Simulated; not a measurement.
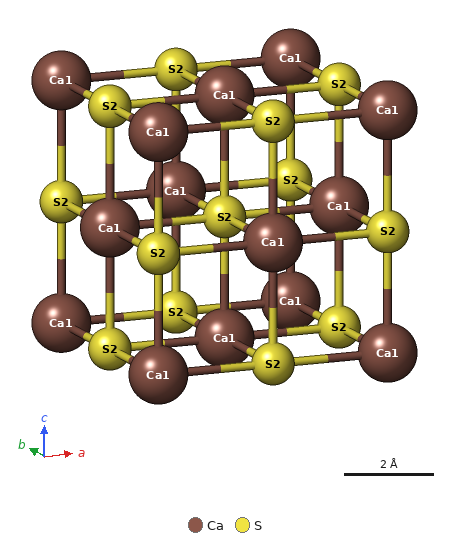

Fig. 1: The structure (ball-and-stick view of the cell 4 times as large as that of the calculation, set on its symmetry axes, seen slightly off an axis; atoms are numbered from 1 in the order of the input). Near neighbours in the crystal (not all of them lie inside the picture): Ca has 6 S at 2.82 Å; S has 6 Ca at 2.82 Å.

# Run report: CaS, single-point calculation

System: CaS (Fm-3m, 2 atoms in the cell).
Method: DFT, PBEsol, all-electron LAPW, scalar-relativistic; levels and slopes on a fine mesh, no spin polarisation.

The structure derives from an entry of the Crystallography Open Database. Figures and captions count atoms from 1; the log counts them from 0 in places.

Output
```
LAPW: plane waves up to 6.674 Å⁻¹, error target 1.0e-3 eV per atom; small_component_spin mean_spin; S in spheres of 1.345 Å, 14 of its electrons in bands, Dirac shells []; Ca in spheres of 1.472 Å, 10 of its electrons in bands, Dirac shells [] (how accurate: hamiltonian.pseudopotentials.lapw.basis_error, Limitations)
Engine: dft, x86_64-unknown-linux-gnu
Pseudopotentials: kind: all_electron
Pseudopotential: Ca, LAPW, valence charge 10, lapw/all_electron/scalar/gaussian/Ca, Koelling and Harmon's equation, gaussian nucleus
Pseudopotential: S, LAPW, valence charge 14, lapw/all_electron/scalar/gaussian/S, Koelling and Harmon's equation, gaussian nucleus
Functional definition: PBEsol
  exchange = pbesol_x
  correlation = pbesol_c
davidson cushion auto → on  (no smearing: the cushion is to keep the highest requested band from converging to the state above it; pin scf.eigensolver.cushion to override)
Crystal: 2 atoms, lattice volume = 44.717 Å³
Basis set: ecut = 169.71819647483568 eV, 229 PW (Γ), exchange–correlation at level 2
Bands: 16, of which v1, the nominal top of the filled ones, is band 12 counted from 1 (11 counted from 0)
Symmetry: 48 space group operations
Space group: Fm-3m (ITA 225), of the structure as read, at distance tolerance 3.5e-5 Å
k-points: 29 of 512
Non-local potential: Ca, projectors of the file, none
Non-local potential: S, projectors of the file, none
Initial density: superposition of atomic densities (chi_scale 0.1, normalization cell, long waves kept (reshape's long-wave potential 0.00 eV rms))
Initial wavefunctions: plane waves of lowest kinetic energy (no species holds an atomic orbital)
Functional: x = pbesol(κ = 0.804, μ = 0.12345679012345678), c = pbesol(β = 0.046)
iter 1 solved again at ethr=2.76e-3 eV; its pass at ethr=1.00e-1 eV (dr2=6.62e-1 eV) is discarded
SCF iter   1: F=—  HF=-29341.492405 eV  |F-HF|=—  |Δ(HF+E_count)|=         —  Δρ=2.80e-2  dr2=6.62e-1  ethr=2.76e-3  ⟨swp⟩=2.0  Hψ=3248  notcnv=0
preconditioner: auto → none  [insulator: Δε(μ)=2.815 eV  Ē_g=16.522 eV  n_scr=14 (ndim 8)  ℏωp=20.8 eV  f_vac=0.000  ε∞_Penn≈2.6]
iter 2 solved again at ethr=6.28e-5 eV; its pass at ethr=2.76e-3 eV (dr2=1.51e-2 eV) is discarded
SCF iter   2: F=—  HF=-29341.306093 eV  |F-HF|=—  |Δ(HF+E_count)|=   1.86e-1  Δρ=5.91e-3  dr2=1.50e-2  ethr=6.28e-5  ⟨swp⟩=2.9  Hψ=2651  notcnv=0
SCF iter   3: F=—  HF=-29341.296717 eV  |F-HF|=—  |Δ(HF+E_count)|=         —  Δρ=4.49e-3  dr2=1.49e-2  ethr=6.26e-5  ⟨swp⟩=3.1  Hψ=1679  notcnv=0
the basis was enlarged: its passes take 109.6 KiB over the memory plan, 1 of 1 planned eigensolver slots
SCF iter   4: F=—  HF=-29341.299174 eV  |F-HF|=—  |Δ(HF+E_count)|=   2.46e-3  Δρ=1.79e-3  dr2=2.34e-3  ethr=6.21e-5  ⟨swp⟩=2.0  Hψ=1537  notcnv=0
SCF iter   5: F=—  HF=-29341.299548 eV  |F-HF|=—  |Δ(HF+E_count)|=   3.75e-4  Δρ=3.90e-4  dr2=1.09e-4  ethr=9.74e-6  ⟨swp⟩=2.0  Hψ=1538  notcnv=0
SCF iter   6: F=—  HF=-29341.299580 eV  |F-HF|=—  |Δ(HF+E_count)|=   3.21e-5  Δρ=4.22e-5  dr2=1.14e-6  ethr=4.53e-7  ⟨swp⟩=3.0  Hψ=1608  notcnv=0
SCF iter   7: F=—  HF=-29341.299585 eV  |F-HF|=—  |Δ(HF+E_count)|=   4.88e-6  Δρ=1.70e-6  dr2=1.10e-9  ethr=4.74e-9  ⟨swp⟩=3.1  Hψ=1674  notcnv=0
SCF iter   8: F=—  HF=-29341.299585 eV  |F-HF|=—  |Δ(HF+E_count)|=   2.38e-9  Δρ=9.66e-8  dr2=2.46e-12  ethr=4.57e-12  ⟨swp⟩=3.9  Hψ=1894  notcnv=0
SCF iter   9: F=-29341.299585 eV  HF=-29341.299585 eV  |F-HF|=0.00e0  |Δ(HF+E_count)|=  1.89e-10  Δρ=1.44e-8  dr2=1.53e-13  ethr=2.31e-12 (applied; sched 1.00e-12)  ⟨swp⟩=2.0  Hψ=1537  notcnv=0
SCF 1 converged in 9 iterations: F = -29341.299585 eV  dr2 = 1.53e-13
```

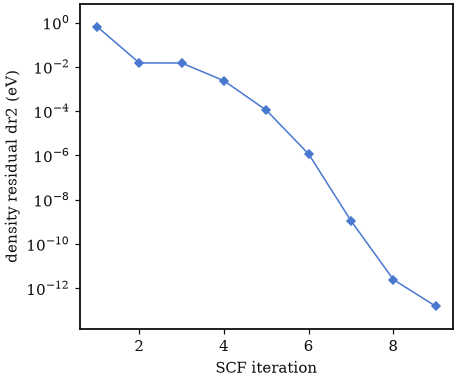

Fig. 2: Convergence of the self-consistent field: density residual dr2 against the SCF iteration. The residual falls at every step.

```
NSCF: frozen V_eff on 72 k-points
SCF converged after 9 iterations
Free energy (F): -29341.299585 eV
Harris-Foulkes:  -29341.299585 eV  (|F-HF|=0.00e0)
Internal energy: -29341.299585 eV  (E = F + TS)
E sigma→0 (E₀):  -29341.299585 eV
Fermi energy:    6.875743 eV
--- Per-component energies (eV) ---
  E_band       = -1359.157282
  E_kinetic    = 29527.275348
  E_xc         = -1643.017261
  E_electrostatic = -57225.557673  (all electrons and nuclei)
  E_smearing   = -0.000000  (= −TS)
  E_closure    = 0.000000  (closes the sum)
  E_atoms      = -29330.408129  (free atoms, spherical and without spin; not in F)
  Σ components = -29341.299585   (vs F -29341.299585, Δ=0.00e0)
  Basis errors (estimates in eV, not in F): energy 3.8e-4 per atom: plane waves 3.4e-4 (1.9e-4 summed), levels above the bands 0.0e0, relativity 1.1e-8, radial functions 3.6e-5, core shells 6.1e-7; eigenvalues (radial functions only) 9.4e-7; not estimated: angular momenta, meshes, grids; target (lapw.basis_error) 1.0e-3; muffin-tin radii S 1.345 Å, Ca 1.472 Å
--- Forces (eV/Å), atoms counted from 1 ---
  atom   1  Ca     0.00000000     0.00000000    -0.00000000
  atom   2  S      0.00000000    -0.00000000    -0.00000000
  max |Σ_I F_I| component: 8.22e-32 eV/Å
--- Stress (GPa, compression-positive) ---
       -0.047013      -0.000000      -0.000000
       -0.000000      -0.047013      -0.000000
       -0.000000      -0.000000      -0.047013
  P = ⅓ Tr σ = -0.0470 GPa (-0.470 kbar)
--- Band table (eV; the first three rows and the last of 29) ---
  k-point 0: bands = ["-196.2537", "-141.3003", "-141.3003", "-141.3003", "-32.0231", "-13.0868", "-13.0868", "-13.0868", "-4.5562", "6.8757", "6.8757", "6.8757", "10.9526", "10.9526", "10.9526", "11.0516"]
  k-point 1: bands = ["-196.2537", "-141.3003", "-141.3003", "-141.3003", "-32.0203", "-13.1156", "-13.0952", "-13.0952", "-4.4062", "5.9227", "6.6602", "6.6602", "10.5635", "11.4831", "11.5532", "11.5532"]
  k-point 2: bands = ["-196.2537", "-141.3003", "-141.3003", "-141.3003", "-32.0138", "-13.1741", "-13.1155", "-13.1155", "-4.1065", "4.7999", "6.3110", "6.3110", "9.8238", "12.0251", "12.1004", "12.8117"]
  k-point 28: bands = ["-196.2537", "-141.3003", "-141.3003", "-141.3003", "-32.0046", "-13.1884", "-13.1884", "-13.1570", "-3.7505", "4.9945", "4.9945", "5.2338", "11.6557", "11.6557", "12.9025", "13.4169"]
--- Fermi surface from the table of eigenstates not read: on its mesh, or on one of the eight of every second point, the electrons fill whole bands (an insulator's do; a metal wants a denser output.eigenstates.nscf_kmesh) ---
```

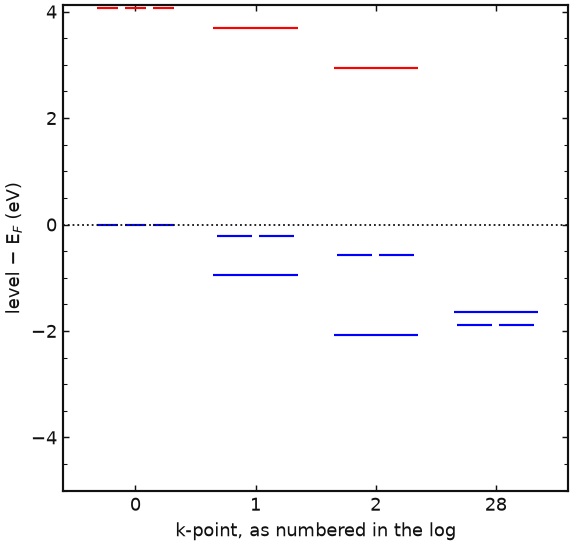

Fig. 3: Kohn–Sham levels near the Fermi level (dotted) at the few k-points that the log prints; levels within 0.02 eV of each other stand side by side. Among these points the highest filled and lowest empty levels are 2.95 eV apart; the gap on the full mesh, 2.16 eV, has an edge at a point that isn't printed.

This output came from the following input.

Input
```yaml
crystal:
  lattice:
    - [2.81717056996, 2.81717056996, 0.0]
    - [-2.81717056996, 2.81717056996, 0.0]
    - [0.0, 2.81717056996, 2.81717056996]
  atoms:
    - { symbol: Ca, position: [0.0, 0.0, 0.0] }
    - { symbol: S, position: [0.5, 0.5, 0.0] }
kpoints:
  mp_grid: { grid: [8, 8, 8] }
scf:
  occupations: { method: fixed }
hamiltonian:
  xc: pbesol
  pseudopotentials: { kind: all_electron, lapw: { basis_error: 0.001 } }
output:
  forces: true
  stress: true
  eigenvalues: true
  eigenstates:
    nscf_kmesh: { grid: [12, 12, 12] }
    de_dk: true
    e_range: [-9, 12.16019900342]
checkpoint:
  write: ck
  write_wavefunctions: false
```

Launched with:
```bash
dft run input.yaml --threads 1 --pin off --max-ram 3072MiB --backend cpu --events-out ev --progress --plain --runs-dir out
```

Summary

| quantity | value |
| --- | --- |
| outcome | converged |
| space group (tolerance 0.01 Å) | Fm-3m (225) |
| electrons in bands (core shells apart) | 24 |
| free energy | −29341.2996 eV |
| Fermi energy | 6.876 eV |
| gap on the k-point mesh | 2.16 eV |
| pressure | −0.05 GPa |
| largest force (length of the vector) | under 0.001 eV/Å |
| hardware | 1 thread of Intel Xeon (Granite Rapids), 64 GiB of memory available, shared host |
| wall time | 4.6 s |
| peak memory | 0.3 GiB |
